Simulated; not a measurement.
# Geometry relaxation of Cu

Cu (1 atom in the cell), computed with DFT, PBEsol, plane waves, PAW, no spin polarisation.

The structure derives from an entry of the Crystallography Open Database. Figures and captions count atoms from 1; the log counts them from 0 in places.

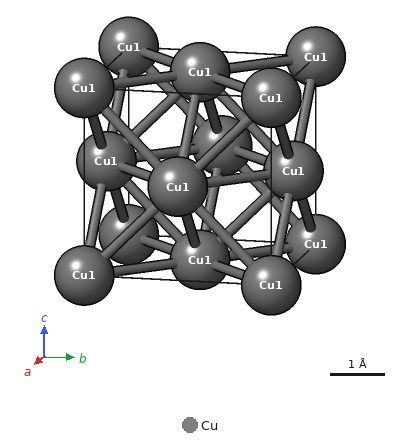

Fig. 1: The input geometry (ball-and-stick view of the cell 4 times as large as that of the calculation, set on its symmetry axes, seen slightly off an axis; atoms are numbered from 1 in the order of the input).

## Input
```yaml
crystal:
  lattice:
    - [0.0, 1.7816860089, 1.7816860089]
    - [1.7816860089, 0.0, 1.7816860089]
    - [1.7816860089, 1.7816860089, 0.0]
  atoms:
    - { symbol: Cu, position: [0.0, 0.0, 0.0] }
basis:
  ecutwfc: 420
  xc_grid: 4
kpoints:
  mp_grid: { grid: [20, 20, 20] }
hamiltonian:
  xc: pbesol
scf:
  occupations: { method: fermi_dirac, width: 0.15 }
output:
  forces: true
  eigenvalues: true
  stress: true
relax:
  adjacent_minimum: "off"
  f_tol: 0.001
  max_steps: 60
  cell: { stress_tol: 0.01 }
```

Run on 1 thread of Intel Xeon (Granite Rapids), 32 GiB of memory available, shared host.

Launch command:
```bash
dft run input.yaml --threads 1 --pin off --max-ram 3072MiB --backend cpu --events-out ev --progress --plain --runs-dir out
```

## The program's output
```
Engine: dft, x86_64-unknown-linux-gnu
Pseudopotentials: kind: paw
Pseudopotential: Cu, paw, valence charge 19, recommended cutoff 420 eV (normal), Cu.paw
Functional definition: PBEsol
  exchange = pbesol_x
  correlation = pbesol_c
Crystal: 1 atoms, lattice volume = 11.312 Å³
Basis set: ecut = 420 eV, 229 PW (Γ), exchange–correlation on 72×72×72 points (64 copies of the dense FFT grid, shifted against one another)
Bands: 14, of which v1, the nominal top of the filled ones, is band 10 counted from 1 (9 counted from 0)
Symmetry: 48 space group operations
Space group: Fm-3m (ITA 225), of the structure as read, at distance tolerance 2.2e-5 Å
k-points: 256 of 8000
Non-local potential: Cu, projectors of the file, l = 0: 3, l = 1: 2, l = 2: 3, l = 3: 1
PAW form: soft (Blöchl's): semilocal exchange-correlation on the pseudo side does not see the compensation charge
PAW frozen core: Cu, regenerated for the run's functional, and the local potential with it (the file was generated under x = pbe(κ = 0.804, μ = 0.2195149727645171), c = pbe(β = 0.06672455060314922))
PAW one-centre angular grid: Cu, 590 points (default); XC on 64 Gauss nodes
Initial density: superposition of atomic densities (neutral atoms: chi_scale 0, normalization atom), corrected by the library's trained network
Initial wavefunctions: pseudopotential atomic-orbital guess
Functional: x = pbesol(κ = 0.804, μ = 0.12345679012345678), c = pbesol(β = 0.046)
SCF iter   1: F=—  HF=-6588.790490 eV  |F-HF|=—  |Δ(HF+E_count)|=         —  Δρ=2.11e-2  dr2=2.59e-2  ethr=1.77e-3  ⟨swp⟩=5.0  Hψ=17698  notcnv=0
preconditioner: auto → none  [metal: Δε(μ)=0.065 eV  Ē_g=17.459 eV  σ=0.150 eV  W_gap=0.11  n_scr=0 (ndim 8)  ℏωp=36.6 eV  f_vac=0.000  D(μ)=0.30/eV (n_scr^D=0)]
SCF iter   2: F=—  HF=-6588.784380 eV  |F-HF|=—  |Δ(HF+E_count)|=   6.11e-3  Δρ=8.96e-4  dr2=3.46e-5  ethr=1.36e-4  ⟨swp⟩=2.8  Hψ=7329  notcnv=0  defer=3
SCF iter   3: F=—  HF=-6588.784370 eV  |F-HF|=—  |Δ(HF+E_count)|=   1.03e-5  Δρ=9.75e-4  dr2=4.30e-5  ethr=1.82e-7  ⟨swp⟩=2.0  Hψ=6059  notcnv=0  defer=3
SCF iter   4: F=—  HF=-6588.784394 eV  |F-HF|=—  |Δ(HF+E_count)|=   2.44e-5  Δρ=8.07e-5  dr2=2.81e-7  ethr=1.82e-7  ⟨swp⟩=1.0  Hψ=3574  notcnv=0  defer=3
iter 5 did not close the SCF: its close was put off for the readings that it lacked (scf_convergence_deferred on its scf_iter line)
SCF iter   5: F=-6588.784394 eV  HF=-6588.784394 eV  |F-HF|=2.60e-10  |Δ(HF+E_count)|=   2.09e-7  Δρ=3.51e-6  dr2=6.07e-10  ethr=1.48e-9  ⟨swp⟩=2.1  Hψ=4986  notcnv=0  defer=3
SCF iter   6: F=-6588.784394 eV  HF=-6588.784394 eV  |F-HF|=1.82e-12  |Δ(HF+E_count)|=  4.38e-10  Δρ=1.50e-7  dr2=7.45e-13  ethr=3.20e-12  ⟨swp⟩=1.3  Hψ=11090  notcnv=0
SCF 1 converged in 6 iterations: F = -6588.784394 eV  dr2 = 7.45e-13
  greatest PAW one-centre occupation: 1.000 electrons in one spin orbital (limit 2), on the Cu atom at site 0 (counted from 0), in its partial waves of l = 0
relax step   1: F+E_penalty+E_count = -6588.78439422 eV  Δ(F+E_penalty+E_count) = +0.000e0 eV  max|allowed force component| = 0.000e0 eV/Å  Δτ_max = 0.0000 Å  P = +0.116 GPa  Ω = 11.312 Å³  (6 SCF iters, dr2 threshold 1.00e-7 eV, accepted)
Crystal: 1 atoms, lattice volume = 11.315 Å³
Initial density: handed on by an earlier stage of this run
Initial wavefunctions: those handed on with the density
iter 1 solved again at ethr=6.98e-9 eV; its pass at ethr=3.10e-3 eV (dr2=1.33e-6 eV) is discarded
SCF iter   1: F=—  HF=-6588.784394 eV  |F-HF|=—  |Δ(HF+E_count)|=         —  Δρ=1.33e-4  dr2=1.27e-6  ethr=6.98e-9  ⟨swp⟩=1.4  Hψ=20050  notcnv=0
preconditioner: auto → none  [metal: Δε(μ)=0.041 eV  Ē_g=17.555 eV  σ=0.150 eV  W_gap=0.07  n_scr=0 (ndim 8)  ℏωp=36.6 eV  f_vac=0.000  D(μ)=0.29/eV (n_scr^D=0)]
iter 2 did not close the SCF: its close was put off for the readings that it lacked (scf_convergence_deferred on its scf_iter line)
SCF iter   2: F=-6588.784393 eV  HF=-6588.784393 eV  |F-HF|=1.81e-8  |Δ(HF+E_count)|=   2.67e-7  Δρ=1.03e-5  dr2=7.17e-9  ethr=6.70e-9  ⟨swp⟩=2.1  Hψ=4899  notcnv=0
iter 3 did not close the SCF: its close was put off for the readings that it lacked (scf_convergence_deferred on its scf_iter line)
SCF iter   3: F=-6588.784393 eV  HF=-6588.784393 eV  |F-HF|=3.00e-9  |Δ(HF+E_count)|=   1.08e-8  Δρ=6.92e-6  dr2=4.46e-9  ethr=3.77e-11  ⟨swp⟩=2.0  Hψ=5841  notcnv=0
iter 4 did not close the SCF: its close was put off for the readings that it lacked (scf_convergence_deferred on its scf_iter line)
SCF iter   4: F=-6588.784393 eV  HF=-6588.784393 eV  |F-HF|=5.64e-11  |Δ(HF+E_count)|=   1.18e-9  Δρ=8.91e-7  dr2=1.89e-11  ethr=2.35e-11  ⟨swp⟩=2.5  Hψ=4990  notcnv=0
iter 5 did not close the SCF: its close was put off for the readings that it lacked (scf_convergence_deferred on its scf_iter line)
SCF iter   5: F=-6588.784393 eV  HF=-6588.784393 eV  |F-HF|=0.00e0  |Δ(HF+E_count)|=  8.00e-11  Δρ=3.88e-8  dr2=1.19e-13  ethr=1.00e-12  ⟨swp⟩=2.1  Hψ=5195  notcnv=0
SCF iter   6: F=-6588.784393 eV  HF=-6588.784393 eV  |F-HF|=9.09e-13  |Δ(HF+E_count)|=    0.00e0  Δρ=3.52e-9  dr2=4.59e-16  ethr=1.00e-12  ⟨swp⟩=1.0  Hψ=8193  notcnv=0
SCF 2 converged in 6 iterations: F = -6588.784393 eV  dr2 = 4.59e-16
relax step   2: F+E_penalty+E_count = -6588.78439342 eV  Δ(F+E_penalty+E_count) = +7.958e-7 eV  max|allowed force component| = 0.000e0 eV/Å  Δτ_max = 0.0000 Å  P = +0.060 GPa  Ω = 11.315 Å³  energy of the carried Pulay correction = -2.867e-6 eV  (6 SCF iters, dr2 threshold 3.35e-8 eV, accepted)
Crystal: 1 atoms, lattice volume = 11.319 Å³
iter 1 solved again at ethr=8.03e-9 eV; its pass at ethr=3.10e-3 eV (dr2=1.53e-6 eV) is discarded
SCF iter   1: F=—  HF=-6588.784391 eV  |F-HF|=—  |Δ(HF+E_count)|=         —  Δρ=1.43e-4  dr2=1.47e-6  ethr=8.03e-9  ⟨swp⟩=1.4  Hψ=20084  notcnv=0
preconditioner: auto → none  [metal: Δε(μ)=0.040 eV  Ē_g=17.550 eV  σ=0.150 eV  W_gap=0.07  n_scr=0 (ndim 8)  ℏωp=36.6 eV  f_vac=0.000  D(μ)=0.29/eV (n_scr^D=0)]
SCF iter   2: F=—  HF=-6588.784391 eV  |F-HF|=—  |Δ(HF+E_count)|=   3.08e-7  Δρ=1.11e-5  dr2=8.20e-9  ethr=7.72e-9  ⟨swp⟩=2.1  Hψ=4894  notcnv=0
iter 3 did not close the SCF: its close was put off for the readings that it lacked (scf_convergence_deferred on its scf_iter line)
SCF iter   3: F=-6588.784391 eV  HF=-6588.784391 eV  |F-HF|=3.47e-9  |Δ(HF+E_count)|=   1.25e-8  Δρ=7.43e-6  dr2=5.15e-9  ethr=4.32e-11  ⟨swp⟩=2.0  Hψ=5848  notcnv=0
iter 4 did not close the SCF: its close was put off for the readings that it lacked (scf_convergence_deferred on its scf_iter line)
SCF iter   4: F=-6588.784391 eV  HF=-6588.784391 eV  |F-HF|=6.64e-11  |Δ(HF+E_count)|=   1.37e-9  Δρ=9.52e-7  dr2=2.14e-11  ethr=2.71e-11  ⟨swp⟩=2.5  Hψ=4989  notcnv=0
iter 5 did not close the SCF: its close was put off for the readings that it lacked (scf_convergence_deferred on its scf_iter line)
SCF iter   5: F=-6588.784391 eV  HF=-6588.784391 eV  |F-HF|=9.09e-13  |Δ(HF+E_count)|=  9.28e-11  Δρ=4.32e-8  dr2=1.45e-13  ethr=1.00e-12  ⟨swp⟩=2.1  Hψ=5424  notcnv=0
SCF iter   6: F=-6588.784391 eV  HF=-6588.784391 eV  |F-HF|=0.00e0  |Δ(HF+E_count)|=    0.00e0  Δρ=3.40e-9  dr2=4.83e-16  ethr=1.00e-12  ⟨swp⟩=1.0  Hψ=8195  notcnv=0
SCF 3 converged in 6 iterations: F = -6588.784391 eV  dr2 = 4.83e-16
relax step   3: F+E_penalty+E_count = -6588.78439110 eV  Δ(F+E_penalty+E_count) = +2.316e-6 eV  max|allowed force component| = 0.000e0 eV/Å  Δτ_max = 0.0000 Å  P = +0.000 GPa  Ω = 11.319 Å³  energy of the carried Pulay correction = -5.943e-6 eV  (6 SCF iters, dr2 threshold 8.97e-9 eV, accepted)
Initial wavefunctions: pseudopotential atomic-orbital guess (no wavefunctions were taken with the density)
iter 1 solved again at ethr=5.60e-11 eV; its pass at ethr=3.10e-3 eV (dr2=1.06e-8 eV) is discarded
SCF iter   1: F=—  HF=-6588.784399 eV  |F-HF|=—  |Δ(HF+E_count)|=         —  Δρ=2.46e-6  dr2=8.25e-11  ethr=5.60e-11  ⟨swp⟩=4.3  Hψ=31232  notcnv=0
preconditioner: auto → none  [metal: Δε(μ)=0.041 eV  Ē_g=17.550 eV  σ=0.150 eV  W_gap=0.07  n_scr=0 (ndim 8)  ℏωp=36.6 eV  f_vac=0.000  D(μ)=0.29/eV (n_scr^D=0)]
SCF iter   2: F=—  HF=-6588.784399 eV  |F-HF|=—  |Δ(HF+E_count)|=  2.18e-11  Δρ=1.21e-6  dr2=4.04e-11  ethr=4.34e-13 (applied; sched 1.00e-12)  ⟨swp⟩=2.1  Hψ=5825  notcnv=0
SCF iter   3: F=—  HF=-6588.784399 eV  |F-HF|=—  |Δ(HF+E_count)|=  1.27e-11  Δρ=3.21e-7  dr2=2.87e-12  ethr=2.12e-13 (applied; sched 1.00e-12)  ⟨swp⟩=1.4  Hψ=3674  notcnv=0
iter 4 did not close the SCF: its close was put off for the readings that it lacked (scf_convergence_deferred on its scf_iter line)
SCF iter   4: F=-6588.784399 eV  HF=-6588.784399 eV  |F-HF|=9.09e-13  |Δ(HF+E_count)|=    0.00e0  Δρ=5.21e-8  dr2=7.86e-14  ethr=1.51e-14 (applied; sched 1.00e-12)  ⟨swp⟩=2.3  Hψ=5385  notcnv=0
iter 5 did not close the SCF: its close was put off for the readings that it lacked (scf_convergence_deferred on its scf_iter line)
SCF iter   5: F=-6588.784399 eV  HF=-6588.784399 eV  |F-HF|=0.00e0  |Δ(HF+E_count)|=    0.00e0  Δρ=1.29e-8  dr2=1.15e-14  ethr=2.11e-15 (applied; sched 1.00e-12)  ⟨swp⟩=1.0  Hψ=3590  notcnv=0
iter 6 did not close the SCF: its close was put off for the readings that it lacked (scf_convergence_deferred on its scf_iter line)
SCF iter   6: F=-6588.784399 eV  HF=-6588.784399 eV  |F-HF|=9.09e-13  |Δ(HF+E_count)|=  9.09e-13  Δρ=2.32e-9  dr2=3.77e-16  ethr=2.11e-15 (applied; sched 1.00e-12)  ⟨swp⟩=1.0  Hψ=3584  notcnv=0
iter 7 did not close the SCF: its close was put off for the readings that it lacked (scf_convergence_deferred on its scf_iter line)
SCF iter   7: F=-6588.784399 eV  HF=-6588.784399 eV  |F-HF|=0.00e0  |Δ(HF+E_count)|=  9.09e-13  Δρ=2.76e-10  dr2=5.56e-18  ethr=2.11e-15 (applied; sched 1.00e-12)  ⟨swp⟩=1.0  Hψ=3584  notcnv=0
SCF iter   8: F=-6588.784399 eV  HF=-6588.784399 eV  |F-HF|=9.09e-13  |Δ(HF+E_count)|=    0.00e0  Δρ=5.32e-12  dr2=2.31e-21  ethr=1.00e-12  ⟨swp⟩=1.0  Hψ=8205  notcnv=0
SCF 4 converged in 8 iterations: F = -6588.784399 eV  dr2 = 2.31e-21
relax step   4: F+E_penalty+E_count = -6588.78439866 eV  Δ(F+E_penalty+E_count) = -7.552e-6 eV  max|allowed force component| = 0.000e0 eV/Å  Δτ_max = 0.0000 Å  P = -0.001 GPa  Ω = 11.319 Å³  stress off target by 1.09e-3 GPa  SCF on the basis re-selected at this cell (its energy is not comparable with the rows above)  (8 SCF iters)
```

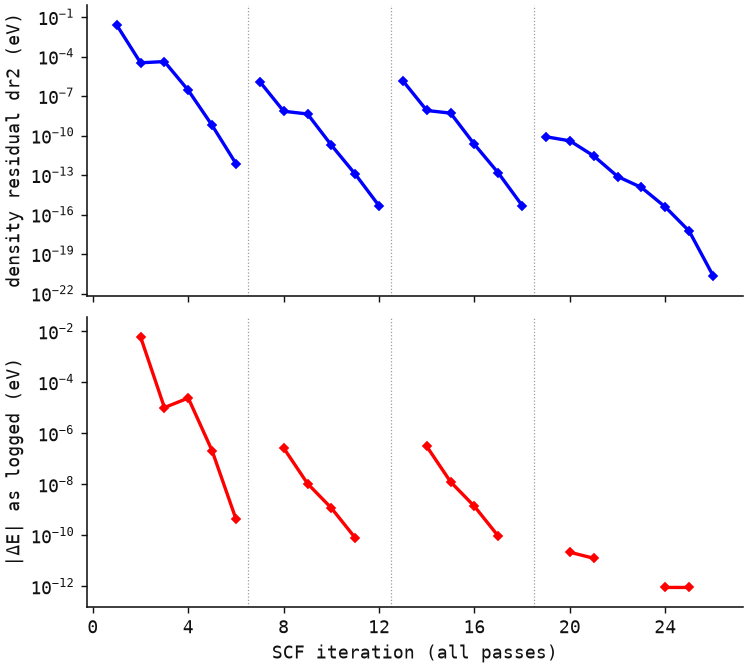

Fig. 2: Convergence of the self-consistent field: density residual dr2 and size of the energy change against the SCF iteration. The dotted lines part the SCF passes of the relaxation: geometry steps, rejected trials and re-solves on a re-selected basis. The passes take 6, 6, 6 and 8 iterations.

```
basis re-selected at this cell: Δ(F+E_penalty+E_count) = -7.552e-6 eV, ΔP = -0.001 GPa vs the last step (what re-selecting the basis moved, of the pressure what is left beyond the Pulay correction that the steps carried, after the strain that the cell walked since its last selection, with what the two solves' SCF thresholds leave and, on support functions, any second-order correction that the steps lacked; it is no measure of the basis error at this ecutwfc). This SCF's stress stands 1.09e-3 GPa from its target on what of the cell is left free (relax.cell.stress_tol is 1.00e-2 GPa) and its largest allowed force component is 0.00e0 eV/Å (relax.f_tol is 1.00e-3 eV/Å): within both
SCF converged after 8 iterations
Free energy (F): -6588.784399 eV
Harris-Foulkes:  -6588.784399 eV  (|F-HF|=9.09e-13)
Internal energy: -6588.762667 eV  (E = F + TS)
E sigma→0 (E₀):  -6588.773533 eV
Entropy (-TS):   -0.021731 eV (-21.731 meV/atom)
Fermi energy:    17.529772 eV
--- Per-component energies (eV) ---
  E_band       = -345.802051
  E_kinetic    = 300.627419
  E_local      = -3970.800292  (includes V_loc(G=0)·N_el)
  E_nonlocal   = 391.001503
  E_hartree    = 1748.791213
  E_xc         = -89.404378
  E_vxc        = -115.893329  (∫ρ·V_xc dr)
  E_paw        = -1625.741366  (= ΣΔE_a)
  E_vpaw       = -448.319997  (= ΣTr[D̂ρ^β])
  E_aug_tail   = 0.000219  (compensation charges beyond the density's cutoff)
  E_ewald      = -3343.443188
  E_core_change = 0.206202  (= ΣΔE_core)
  E_smearing   = -0.021731  (= −TS)
  E_closure    = 0.000000  (closes the sum)
  Σ components = -6588.784399   (vs F -6588.784399, Δ=0.00e0)
--- Forces (eV/Å), atoms counted from 1 ---
  atom   1  Cu    -0.00000000     0.00000000     0.00000000
  max |Σ_I F_I| component: 4.11e-32 eV/Å
--- Stress (GPa, compression-positive) ---
       -0.001087       0.000000       0.000000
        0.000000      -0.001087       0.000000
        0.000000       0.000000      -0.001087
  P = ⅓ Tr σ = -0.0011 GPa (-0.011 kbar)
--- Band table (eV; the first three rows and the last of 256) ---
  k-point 0: bands = ["-94.8474", "-52.2987", "-52.2987", "-52.2987", "7.7383", "14.3752", "14.3752", "14.3752", "15.2761", "15.2761", "40.4447", "43.2591", "43.2591", "43.2591"]
  k-point 1: bands = ["-94.8470", "-52.3018", "-52.2991", "-52.2991", "7.8325", "14.3538", "14.3941", "14.3941", "15.2684", "15.2684", "39.9721", "41.9872", "42.9485", "42.9485"]
  k-point 2: bands = ["-94.8458", "-52.3110", "-52.3005", "-52.3005", "8.1124", "14.2944", "14.4448", "14.4448", "15.2510", "15.2510", "37.9858", "41.2641", "42.3497", "42.3497"]
  k-point 255: bands = ["-94.8248", "-52.3843", "-52.3843", "-52.3484", "13.1571", "13.8117", "13.8117", "15.2259", "16.0435", "23.8290", "23.8290", "26.0127", "26.6220", "46.2724"]
--- Relaxed structure (3 steps of the walk, 3 accepted, 1 SCFs on fresh bases) ---
  F+E_penalty+E_count = -6588.78439866 eV   max|allowed force component| = 0.000e0 eV/Å   (the final SCF, on the basis selected at the relaxed cell)
  cell:  # Å, volume = 11.3194 Å³
    - [6.508541620143977e-35, 1.7820969944553557, 1.7820969944553557]
    - [1.7820969944553557, -1.1593961754537816e-35, 1.7820969944553557]
    - [1.7820969944553557, 1.7820969944553557, 2.5626138642004195e-35]
  atoms:
    - { symbol: Cu, position: [0.0, 0.0, 0.0] }
```

## Trajectory as extended XYZ (Å, eV, eV/Å), 4 frames, from step=1 to step=4
```
1
Lattice="0.0000 1.7817 1.7817 1.7817 0.0000 1.7817 1.7817 1.7817 0.0000" Properties=species:S:1:pos:R:3:forces:R:3 step=1 energy=-6588.78439 pressure_GPa=0.12
Cu    0.0000    0.0000    0.0000    0.0000   0.0000   0.0000
1
Lattice="0.0000 1.7819 1.7819 1.7819 0.0000 1.7819 1.7819 1.7819 0.0000" Properties=species:S:1:pos:R:3:forces:R:3 step=2 energy=-6588.78439 pressure_GPa=0.06
Cu    0.0000    0.0000    0.0000    0.0000   0.0000   0.0000
1
Lattice="0.0000 1.7821 1.7821 1.7821 0.0000 1.7821 1.7821 1.7821 0.0000" Properties=species:S:1:pos:R:3:forces:R:3 step=3 energy=-6588.78439 pressure_GPa=0.00
Cu    0.0000    0.0000    0.0000    0.0000   0.0000   0.0000
1
Lattice="0.0000 1.7821 1.7821 1.7821 0.0000 1.7821 1.7821 1.7821 0.0000" Properties=species:S:1:pos:R:3:forces:R:3 step=4 energy=-6588.78440 pressure_GPa=-0.00
Cu    0.0000    0.0000    0.0000    0.0000   0.0000   0.0000
```

## Summary

```tsv
quantity	value
outcome	converged
space group (tolerance 0.01 Å)	Fm-3m (225)
electrons treated	19
free energy	−6588.7844 eV
Fermi energy	17.530 eV
gap on the k-point mesh	none (metallic)
pressure	0.00 GPa
final volume	11.32 Å³
largest force (length of the vector) at the end	under 0.001 eV/Å
final cell	a = 2.520 Å, b = 2.520 Å, c = 2.520 Å, α = 60.00°, β = 60.00°, γ = 60.00°
wall time	5.9 s
peak memory	0.41 GiB
```

## Notes

Settings chosen away from the usual ones: basis.xc_grid set to 4. Results for this metal are sensitive to the k-point mesh.
